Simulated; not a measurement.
# C (Fd-3m): N_i (void), q = +1

How does the lattice of C (Fd-3m) respond to N_i (void) at charge +1, and which states lie at the filling edge? The model is a cell of 128 host atoms with 1 N put in.

Main program and level: unnamed code; plane-wave PAW DFT, PBEsol; relaxation and single points of a defect supercell at fixed charge in a uniform background.

### 1. Set-up

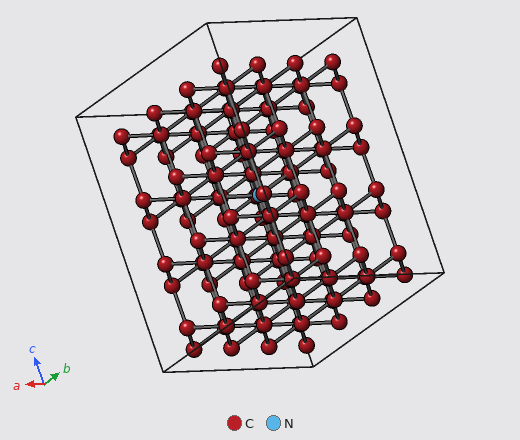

The cell as given, slightly off an axis (carbon red, nitrogen blue).

The cell holds 129 atoms: 128 C and 1 N. Cell: a = 10.052 Å, b = 10.052 Å, c = 10.052 Å, α = 60.0°, β = 60.0°, γ = 60.0°. It derives from C (space group Fd-3m). Nearest the centre at fractional (0.188, 0.688, 0.688): N129 at 0.00 Å, C61 at 1.54 Å, C55 at 1.54 Å, C31 at 1.54 Å, C63 at 1.54 Å, C54 at 1.78 Å, C56 at 1.78 Å, C62 at 1.78 Å. The cell carries charge +1.

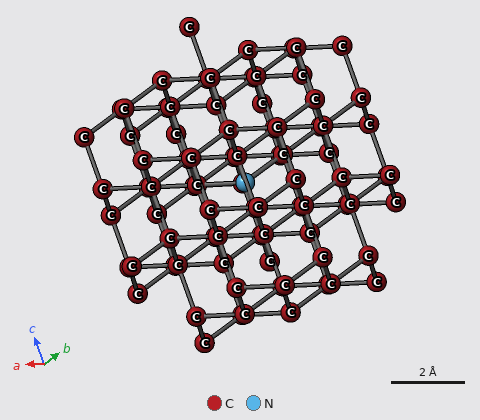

The atoms within 5 Å of the centre.

The host's dielectric constants go in as inputs: 5.87 for the electrons alone, 5.87 with the ions, from a response run on this crystal (DFPT, PBEsol) at that run's own cell.

The cell's shortest repeat is 10.1 Å.

### 2. Relaxing the atoms, PBEsol

Each atom starts 0.05 Å or so off its site in a random direction: a symmetric start keeps its symmetry, and would miss off-centre moves and Jahn–Teller distortions. Forces are taken at one point at (¼, ¼, ¼). The cell holds 1 electron fewer than the neutral one, with a uniform background that keeps it neutral on the whole.

qp1.relax/input.yaml reads:

```yaml
crystal:
  lattice:
    - [0.0, 1.77688093, 1.77688093]
    - [1.77688093, 0.0, 1.77688093]
    - [1.77688093, 1.77688093, 0.0]
  atoms:
    - { symbol: C, position: [0.0, 0.0, 0.0] }
    - { symbol: C, position: [0.25, 0.25, 0.25] }
  supercell: [4, 4, 4]
  defects:
    - { interstitial: { symbol: "N", position: [0.1875, 0.6875, 0.6875] } }
total_charge: 1
basis:
  ecutwfc: 420
  xc_grid: 2
hamiltonian:
  xc: pbesol
  pseudopotentials: { kind: paw, paw: { folder: soft_1 }, xc_functional: pbe }
kpoints:
  mp_grid: { grid: [1, 1, 1], shift: [0.25, 0.25, 0.25] }
scf:
  occupations: { method: fixed }
  max_iter: 100
output:
  forces: true
  charged_corrections: { epsilon: 5.87, static_epsilon: 5.87 }
relax:
  f_tol: 0.02
  max_steps: 80
  random_displacement: { amplitude: 0.05, seed: 8238 }
checkpoint:
  write: "../qp1.relax.run"
  compress: false
  write_wavefunctions: true
  write_every: 100000
```

Run with:

```
> dft run input.yaml --threads 4 --pin off --max-ram 7536MiB --backend cpu --events-out ev --progress --plain --runs-dir out
```

Numbers of over 12 decimals in the logs are rounded to 6 here.

Log:

```text
[... repeated set-up lines and file paths are left out, and long positions are rounded to six places ...]
Engine: dft, aarch64-unknown-linux-gnu
Pseudopotentials: kind: paw
Pseudopotential: C, paw, valence charge 4, recommended cutoff 420 eV (normal), soft_1/C.paw
Pseudopotential: N, paw, valence charge 5, recommended cutoff 420 eV (normal), soft_1/N.paw
Functional definition: PBEsol
  exchange = pbesol_x
  correlation = pbesol_c
Crystal: 129 atoms, lattice volume = 718.100 Å³
Basis set: ecut = 420 eV, 14163 PW (Γ), exchange–correlation on 144×144×144 points (8 copies of the dense FFT grid, shifted against one another)
Bands: 387, of which v1, the nominal top of the filled ones, is band 258 counted from 1 (257 counted from 0)
Symmetry: 1 space group operations
k-points: 1
Non-local potential: C, projectors of the file, l = 0: 2, l = 1: 2, l = 2: 1
Non-local potential: N, projectors of the file, l = 0: 2, l = 1: 2, l = 2: 1
PAW form: soft (Blöchl's): semilocal exchange-correlation on the pseudo side does not see the compensation charge
PAW frozen core: C, regenerated for the run's functional, and the local potential with it (the file was generated under x = pbe(κ = 0.804, μ = 0.219515), c = pbe(β = 0.066725))
PAW frozen core: N, regenerated for the run's functional, and the local potential with it (the file was generated under x = pbe(κ = 0.804, μ = 0.219515), c = pbe(β = 0.066725))
PAW one-centre angular grid: C, 110 points (default); XC on 64 Gauss nodes
PAW one-centre angular grid: N, 110 points (default); XC on 64 Gauss nodes
Initial density: superposition of atomic densities (chi_scale 0.1, normalization cell, long waves kept (reshape's long-wave potential 0.20 eV rms))
Initial wavefunctions: pseudopotential atomic-orbital guess
Functional: x = pbesol(κ = 0.804, μ = 0.123457), c = pbesol(β = 0.046)
SCF iter   1: F=—  HF=-31973.938365 eV  |F-HF|=—  |Δ(HF+E_count)|=         —  Δρ=1.42e-1  dr2=1.09e2  ethr=3.10e-3  ⟨swp⟩=5.0  Hψ=1308  notcnv=0  defer=127
preconditioner: auto → Resta (q_TF=auto, 2.582 Å⁻¹)  ε∞=4.3  [insulator: Δε(μ)=0.103 eV  Ē_g=17.224 eV  n_scr=180 (ndim 8)  ℏωp=31.5 eV  f_vac=0.000  ε∞_Penn≈4.3]
SCF iter   2: F=—  HF=-31945.193645 eV  |F-HF|=—  |Δ(HF+E_count)|=    2.87e1  Δρ=7.89e-2  dr2=3.13e1  ethr=3.10e-3  ⟨swp⟩=3.0  Hψ=658  notcnv=0  defer=127
SCF iter   3: F=—  HF=-31935.245026 eV  |F-HF|=—  |Δ(HF+E_count)|=    9.95e0  Δρ=4.16e-2  dr2=8.22e0  ethr=3.10e-3  ⟨swp⟩=5.0  Hψ=666  notcnv=0  defer=127
SCF iter   4: F=—  HF=-31933.493462 eV  |F-HF|=—  |Δ(HF+E_count)|=    1.75e0  Δρ=2.08e-2  dr2=1.04e0  ethr=1.59e-3  ⟨swp⟩=3.0  Hψ=658  notcnv=0  defer=127
SCF iter   5: F=—  HF=-31933.678197 eV  |F-HF|=—  |Δ(HF+E_count)|=   1.85e-1  Δρ=2.29e-2  dr2=1.58e0  ethr=2.01e-4  ⟨swp⟩=3.0  Hψ=657  notcnv=0  defer=127
SCF iter   6: F=—  HF=-31933.542300 eV  |F-HF|=—  |Δ(HF+E_count)|=   1.36e-1  Δρ=1.75e-2  dr2=7.48e-1  ethr=2.01e-4  ⟨swp⟩=3.0  Hψ=282  notcnv=0  defer=127
SCF iter   7: F=—  HF=-31933.461998 eV  |F-HF|=—  |Δ(HF+E_count)|=   8.03e-2  Δρ=1.04e-2  dr2=2.71e-1  ethr=1.45e-4  ⟨swp⟩=2.0  Hψ=268  notcnv=0  defer=126
SCF iter   8: F=—  HF=-31933.445466 eV  |F-HF|=—  |Δ(HF+E_count)|=   1.65e-2  Δρ=6.69e-3  dr2=1.31e-1  ethr=5.25e-5  ⟨swp⟩=2.0  Hψ=525  notcnv=0  defer=127
SCF iter   9: F=—  HF=-31933.440035 eV  |F-HF|=—  |Δ(HF+E_count)|=   5.43e-3  Δρ=3.23e-3  dr2=3.16e-2  ethr=2.54e-5  ⟨swp⟩=2.0  Hψ=268  notcnv=0  defer=127
SCF iter  10: F=—  HF=-31933.439033 eV  |F-HF|=—  |Δ(HF+E_count)|=   1.00e-3  Δρ=3.55e-3  dr2=3.37e-2  ethr=6.13e-6  ⟨swp⟩=2.0  Hψ=268  notcnv=0  defer=127
SCF iter  11: F=—  HF=-31933.438570 eV  |F-HF|=—  |Δ(HF+E_count)|=   4.63e-4  Δρ=3.61e-3  dr2=3.40e-2  ethr=6.13e-6  ⟨swp⟩=1.0  Hψ=265  notcnv=0  defer=122
SCF iter  12: F=—  HF=-31933.438028 eV  |F-HF|=—  |Δ(HF+E_count)|=   5.42e-4  Δρ=2.69e-3  dr2=1.79e-2  ethr=6.13e-6  ⟨swp⟩=2.0  Hψ=266  notcnv=0  defer=122
SCF iter  13: F=—  HF=-31933.437597 eV  |F-HF|=—  |Δ(HF+E_count)|=   4.30e-4  Δρ=2.07e-3  dr2=1.15e-2  ethr=3.47e-6  ⟨swp⟩=2.0  Hψ=268  notcnv=0  defer=122
SCF iter  14: F=—  HF=-31933.437355 eV  |F-HF|=—  |Δ(HF+E_count)|=   2.43e-4  Δρ=1.24e-3  dr2=3.95e-3  ethr=2.23e-6  ⟨swp⟩=2.0  Hψ=266  notcnv=0  defer=122
SCF iter  15: F=—  HF=-31933.436598 eV  |F-HF|=—  |Δ(HF+E_count)|=   7.57e-4  Δρ=3.25e-4  dr2=2.41e-4  ethr=7.66e-7  ⟨swp⟩=1.0  Hψ=387  notcnv=0  defer=122
SCF iter  16: F=—  HF=-31933.436588 eV  |F-HF|=—  |Δ(HF+E_count)|=   9.54e-6  Δρ=7.81e-5  dr2=1.73e-5  ethr=4.67e-8  ⟨swp⟩=2.0  Hψ=523  notcnv=0  defer=122
SCF iter  17: F=-31933.436586 eV  HF=-31933.436588 eV  |F-HF|=2.03e-6  |Δ(HF+E_count)|=   5.14e-7  Δρ=3.88e-5  dr2=3.57e-6  ethr=1.94e-9  ⟨swp⟩=4.0  Hψ=908  notcnv=0
SCF 1 converged in 17 iterations: F = -31933.436586 eV  dr2 = 3.57e-6
  greatest PAW one-centre occupation: 0.912 electrons in one spin orbital (limit 2), on the N atom at site 128 (counted from 0), in its partial waves of l = 0
relax step   1: F+E_penalty+E_count = -31933.43658592 eV  Δ(F+E_penalty+E_count) = +0.000e0 eV  max|allowed force component| = 7.272e0 eV/Å  Δτ_max = 0.0000 Å  (17 SCF iters, dr2 threshold 1.00e-5 eV, accepted)
[... the SCF cycles and remarks between the steps are left out from here to the last step ...]
relax step   2: F+E_penalty+E_count = -31940.68908301 eV  Δ(F+E_penalty+E_count) = -7.252e0 eV  max|allowed force component| = 3.768e0 eV/Å  Δτ_max = 0.0917 Å  (10 SCF iters, dr2 threshold 1.00e-4 eV, accepted)
relax step   3: F+E_penalty+E_count = -31943.63326375 eV  Δ(F+E_penalty+E_count) = -2.944e0 eV  max|allowed force component| = 6.136e0 eV/Å  Δτ_max = 0.2000 Å  (6 SCF iters, dr2 threshold 1.00e-4 eV, accepted)
relax step   4: F+E_penalty+E_count = -31945.01650697 eV  Δ(F+E_penalty+E_count) = -1.383e0 eV  max|allowed force component| = 5.032e0 eV/Å  Δτ_max = 0.1964 Å  (6 SCF iters, dr2 threshold 1.00e-4 eV, accepted)
relax step   5: F+E_penalty+E_count = -31946.99606295 eV  Δ(F+E_penalty+E_count) = -1.980e0 eV  max|allowed force component| = 4.838e0 eV/Å  Δτ_max = 0.1947 Å  (6 SCF iters, dr2 threshold 1.00e-4 eV, accepted)
relax step   6: F+E_penalty+E_count = -31949.39785677 eV  Δ(F+E_penalty+E_count) = -2.402e0 eV  max|allowed force component| = 3.666e0 eV/Å  Δτ_max = 0.1938 Å  (6 SCF iters, dr2 threshold 1.00e-4 eV, accepted)
relax step   7: F+E_penalty+E_count = -31951.92090758 eV  Δ(F+E_penalty+E_count) = -2.523e0 eV  max|allowed force component| = 3.069e0 eV/Å  Δτ_max = 0.2000 Å  (6 SCF iters, dr2 threshold 1.00e-4 eV, accepted)
relax step   8: F+E_penalty+E_count = -31952.54696953 eV  Δ(F+E_penalty+E_count) = -6.261e-1 eV  max|allowed force component| = 1.484e0 eV/Å  Δτ_max = 0.2000 Å  (6 SCF iters, dr2 threshold 1.00e-4 eV, accepted)
relax step   9: F+E_penalty+E_count = -31952.21297709 eV  Δ(F+E_penalty+E_count) = +3.340e-1 eV  max|allowed force component| = 4.811e0 eV/Å  Δτ_max = 0.1142 Å  (6 SCF iters, dr2 threshold 1.00e-4 eV, rejected (line search))
relax step  10: F+E_penalty+E_count = -31952.64969248 eV  Δ(F+E_penalty+E_count) = -1.027e-1 eV  max|allowed force component| = 1.499e0 eV/Å  Δτ_max = 0.0554 Å  (8 SCF iters, accepted)
relax step  11: F+E_penalty+E_count = -31952.68198736 eV  Δ(F+E_penalty+E_count) = -3.229e-2 eV  max|allowed force component| = 4.500e-1 eV/Å  Δτ_max = 0.0526 Å  (5 SCF iters, dr2 threshold 1.00e-4 eV, accepted)
relax step  12: F+E_penalty+E_count = -31952.64536729 eV  Δ(F+E_penalty+E_count) = +3.662e-2 eV  max|allowed force component| = 9.318e-1 eV/Å  Δτ_max = 0.0532 Å  (5 SCF iters, dr2 threshold 1.83e-5 eV, rejected (line search))
relax step  13: F+E_penalty+E_count = -31952.69004924 eV  Δ(F+E_penalty+E_count) = -8.062e-3 eV  max|allowed force component| = 8.429e-2 eV/Å  Δτ_max = 0.0138 Å  (7 SCF iters, accepted)
relax step  14: F+E_penalty+E_count = -31952.69037321 eV  Δ(F+E_penalty+E_count) = -3.240e-4 eV  max|allowed force component| = 3.423e-2 eV/Å  Δτ_max = 0.0015 Å  (5 SCF iters, dr2 threshold 4.44e-7 eV, accepted)
relax step  15: F+E_penalty+E_count = -31952.69051219 eV  Δ(F+E_penalty+E_count) = -1.390e-4 eV  max|allowed force component| = 2.728e-2 eV/Å  Δτ_max = 0.0018 Å  (5 SCF iters, accepted)
SCF iter   1: F=—  HF=-31952.691426 eV  |F-HF|=—  |Δ(HF+E_count)|=         —  Δρ=2.63e-4  dr2=3.02e-4  ethr=5.10e-7  ⟨swp⟩=5.0  Hψ=734  notcnv=0  defer=127
SCF iter   2: F=—  HF=-31952.691341 eV  |F-HF|=—  |Δ(HF+E_count)|=   8.49e-5  Δρ=1.20e-4  dr2=4.61e-5  ethr=5.86e-8  ⟨swp⟩=2.0  Hψ=653  notcnv=0  defer=121
SCF iter   3: F=—  HF=-31952.690616 eV  |F-HF|=—  |Δ(HF+E_count)|=   7.25e-4  Δρ=3.96e-5  dr2=6.67e-6  ethr=8.94e-9  ⟨swp⟩=3.0  Hψ=525  notcnv=0  defer=121
SCF iter   4: F=—  HF=-31952.690614 eV  |F-HF|=—  |Δ(HF+E_count)|=   1.43e-6  Δρ=9.85e-6  dr2=2.87e-7  ethr=1.29e-9  ⟨swp⟩=2.0  Hψ=524  notcnv=0  defer=121
SCF iter   5: F=-31952.690614 eV  HF=-31952.690614 eV  |F-HF|=1.11e-8  |Δ(HF+E_count)|=   2.94e-8  Δρ=2.32e-6  dr2=2.74e-8  ethr=1.94e-11  ⟨swp⟩=4.0  Hψ=1012  notcnv=0
SCF 16 converged in 5 iterations: F = -31952.690614 eV  dr2 = 2.74e-8
relax step  16: F+E_penalty+E_count = -31952.69061445 eV  Δ(F+E_penalty+E_count) = -1.023e-4 eV  max|allowed force component| = 1.501e-2 eV/Å  Δτ_max = 0.0034 Å  (5 SCF iters, accepted)
NSCF: frozen V_eff on 1 k-points
the band table was solved once a step of the walk had ended and its energy, with any forces and stress, was formed, with the checks that follow a solve (1832 applications of the Hamiltonian). They found nothing against the state; [...]
SCF converged after 5 iterations
Free energy (F): -31952.690614 eV
Harris-Foulkes:  -31952.690614 eV  (|F-HF|=1.11e-8)
Internal energy: -31952.690614 eV  (E = F + TS)
E sigma→0 (E₀):  -31952.690614 eV
Fermi energy:    13.537243 eV
--- Per-component energies (eV) ---
  E_band       = 2331.895779
  E_kinetic    = 11680.817764
  E_local      = -7182.378154  (includes V_loc(G=0)·N_el)
  E_nonlocal   = 2979.278072
  E_hartree    = 1738.619786
  E_xc         = -6130.705646
  E_vxc        = -7597.199082  (∫ρ·V_xc dr)
  E_paw        = -12426.269218  (= ΣΔE_a)
  E_vpaw       = -1025.865118  (= ΣTr[D̂ρ^β])
  E_aug_tail   = 0.003582  (compensation charges beyond the density's cutoff)
  E_ewald      = -22614.785762
  E_core_change = 2.728961  (= ΣΔE_core)
  E_smearing   = -0.000000  (= −TS)
  E_closure    = -0.000000  (closes the sum)
  E_deformation_potential = 21.960892  (in the stress; not in F)
  Σ components = -31952.690614   (vs F -31952.690614, Δ=0.00e0)
--- Forces (eV/Å), atoms counted from 1 ---
  atom   1  C      0.00101113     0.00037770     0.00077636
  atom   2  C      0.00001350     0.00021843    -0.00132211
  [... 27 atoms left out ...]
  atom  30  C      0.01501177    -0.00248422     0.00702269
  atom  31  C      0.00097902     0.00358738     0.00054039
  atom  32  C     -0.00149502    -0.00177849     0.00057225
  [... 21 atoms left out ...]
  atom  54  C      0.00229490     0.00051207     0.00034183
  atom  55  C      0.00027627    -0.00032658     0.00009553
  atom  56  C      0.00064419     0.00049099     0.00076072
  [... 4 atoms left out ...]
  atom  61  C     -0.00055574     0.00316380     0.00463849
  atom  62  C      0.00029003    -0.00058348    -0.00229094
  atom  63  C     -0.00187025     0.00015541    -0.00065971
  [... 65 atoms left out ...]
  atom 129  N     -0.00937265    -0.00738126    -0.00256798
  max |Σ_I F_I| component: 5.65e-5 eV/Å
--- Charged-cell corrections in eV (Makov–Payne, q = +1.000 e, ε = 5.870) ---
  F (periodic)     = -31952.690614  (uncorrected; the corrections below are reported, never added to it)
  E_corr1          = +0.395605  (monopole, q²α_M/2εL)
  F Makov-Payne    = -31952.295010  (F + E_corr1; no measured alignment; for a localised charge, not one spread in a band: unchecked)
  no potential alignment in this run, which stands beside a crystal: run the host's input off dft write-host-input, and read the two finished runs by dft place-levels (neither reads a slab, a wire or a sheet, whose cell leaves a vacuum)
--- Band table (eV) ---
  k-point 0: bands = ["-9.3149", "-7.7528", "-7.0549", "-6.6806", [... 379 left out ...] "24.5343", "24.5512", "24.5971", "24.6196"]
--- Relaxed structure (16 steps of the walk, 14 accepted, 0 SCFs on fresh bases) ---
  F+E_penalty+E_count = -31952.69061445 eV   max|allowed force component| = 1.501e-2 eV/Å
  atoms:
    - { symbol: C, position: [0.000163, -0.000764, -0.000380] }
    - { symbol: C, position: [0.062205, 0.063844, 0.059908] }
    [... 27 atoms left out ...]
    - { symbol: C, position: [0.020864, 0.852940, 0.521876] }
    - { symbol: C, position: [0.010822, 0.730666, 0.772303] }
    - { symbol: C, position: [0.065652, 0.807404, 0.823938] }
    [... 21 atoms left out ...]
    - { symbol: C, position: [0.322537, 0.553483, 0.566793] }
    - { symbol: C, position: [0.254737, 0.493038, 0.755854] }
    - { symbol: C, position: [0.315876, 0.558629, 0.817032] }
    [... 4 atoms left out ...]
    - { symbol: C, position: [0.271208, 0.736325, 0.512093] }
    - { symbol: C, position: [0.324289, 0.808652, 0.566724] }
    - { symbol: C, position: [0.254896, 0.746212, 0.755955] }
    [... 65 atoms left out ...]
    - { symbol: N, position: [0.109513, 0.766395, 0.610876] }
```

The job ended after 4.4 min (4 threads of Arm Neoverse V1, shared host; peak memory 1.9 GiB; 16 min of CPU time).

Relaxation path:

```tsv
step	energy less that of the first step (eV)	largest force component (eV/Å)
1	0.0000	7.2716
2	-7.2525	3.7684
3	-10.1967	6.1364
4	-11.5799	5.0322
5	-13.5595	4.8375
6	-15.9613	3.6664
7	-18.4843	3.0689
8	-19.1104	1.4845
9	-18.7764	4.8107
10	-19.2131	1.4987
11	-19.2454	0.4500
12	-19.2088	0.9318
13	-19.2535	0.0843
14	-19.2538	0.0342
15	-19.2539	0.0273
16	-19.2540	0.0150
```

Relaxation steps 9, 12 were tried and not accepted.

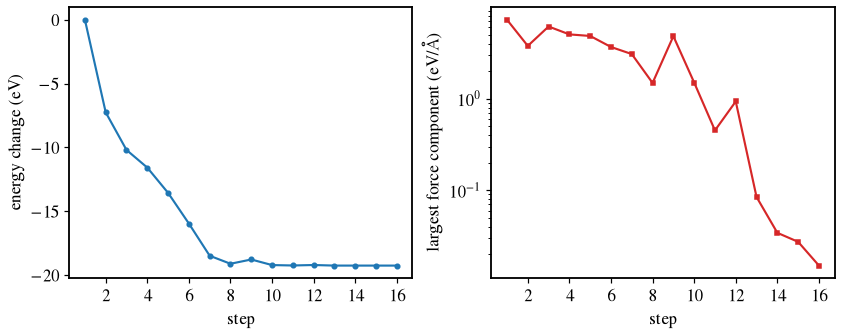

Energy and largest force along the relaxation.

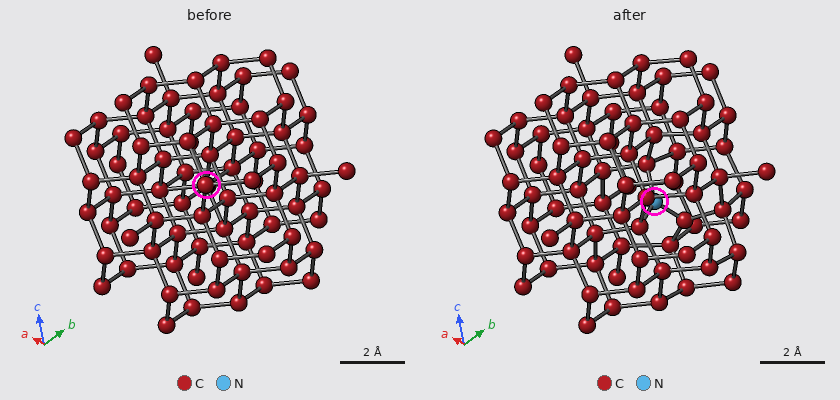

Before and after: the atoms that start within 5 Å of the centre. N129, which moves most, is ringed if it is among them. N lies hidden behind other atoms in this view.

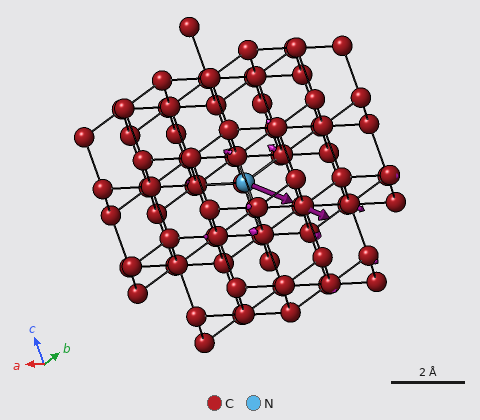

Displacements in the relaxation from the typed sites near the centre, exaggerated, the mean shift taken out; the longest in the cell stands for 1.10 Å.

The atoms that moved most (Å, from the sites as typed, ahead of the random displacement, the mean shift of all atoms taken out):

```tsv
atom	dx	dy	dz	length
N129	0.012	-1.102	0.011	1.102
C30	-0.005	-0.587	-0.004	0.587
C61	-0.015	0.234	0.058	0.242
C31	0.017	0.233	-0.056	0.240
C5	0.013	-0.185	0.064	0.196
C29	-0.015	-0.177	-0.073	0.192
C62	-0.001	0.111	0.061	0.127
C24	0.001	0.110	-0.057	0.124
```

The largest force component ends at 0.0150 eV/Å, within the tolerance of 0.02 eV/Å. The energy fell by 19.25 eV, counted from the randomly displaced start.

Neighbours of N129 at the end:

```tsv
atom	distance (Å)
C30	1.263
C31	1.382
C61	1.383
C32	2.170
C5	2.176
C54	2.186
C62	2.193
C29	2.194
C24	2.207
```

Among the bonds that opened: C30–C61 1.54 to 2.15 Å; C30–C31 1.54 to 2.15 Å.

Among the atoms that came to bonding distance: C30–N129 1.26 Å (from 1.78).

(Part 1 of 2 ends here.)

[Logs are printed without paths, hosts, clocks, repeated set-up lines and the standing remarks that a program may print on its own settings, such as how far it seeks lower states.]

[Hosts, paths, dates, database ids (printed as entryN), source tags and the programs' standing remarks are cut or masked in the printed files.]

[A defect's name tells the site on which it was built; relaxed atoms can leave that site.]

[For some hosts the program warned that the k-mesh of the response run may be too coarse for force constants and the static dielectric constant; such warnings are not shown here.]
